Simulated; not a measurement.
# Optical absorption of HfSiO₄ by PBE and r²SCAN

Hafnon (HfSiO₄), space group I4₁/amd (No. 141), with a = 6.572 Å and c = 5.963 Å. The same cell was run with PBE and r²SCAN on 5 × 5 × 5 k-points, from independent transitions between the bands. The plot shows ε₂ for a field along the optic axis.

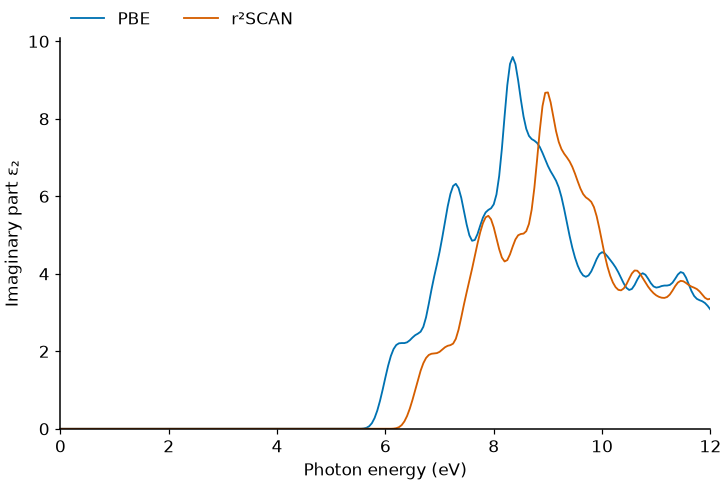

| functional | smallest vertical gap (eV) | ε∞, field along the optic axis | one peak of ε₂ (eV) |
| --- | --- | --- | --- |
| PBE | 5.83 | 4.24 | 8.3 |
| r²SCAN | 6.39 | 3.88 | 9.0 |

r²SCAN opens the widest vertical gap, 6.39 eV, 0.56 eV more than PBE, and has the lowest ε∞. Moved up by 0.65 eV, the curve of PBE stays within 11 % of the tallest peak from that of r²SCAN. Small bumps can be left over from the k-mesh. Excitons are missing, so measured absorption is stronger near its onset. Local fields are left out. With PBE the smallest gap of all, 5.46 eV on the mesh, is indirect; the weak absorption that sets in there needs phonons and is missing here. All of these functionals as a rule give too small a gap. Spin–orbit coupling, sizeable for Hf, isn't included.

Values given without a source come from calculations.

Run times and hardware (SCF and optical response, HfSiO4, 12 atoms, k-mesh 5×5×5, dense mesh 5×5×5), all on 4 threads of Arm Neoverse V2, shared host:

| level | cutoff | wall time |
| --- | --- | --- |
| PBE | 420 eV | 73 s |
| r2SCAN | 500 eV | 92 s |
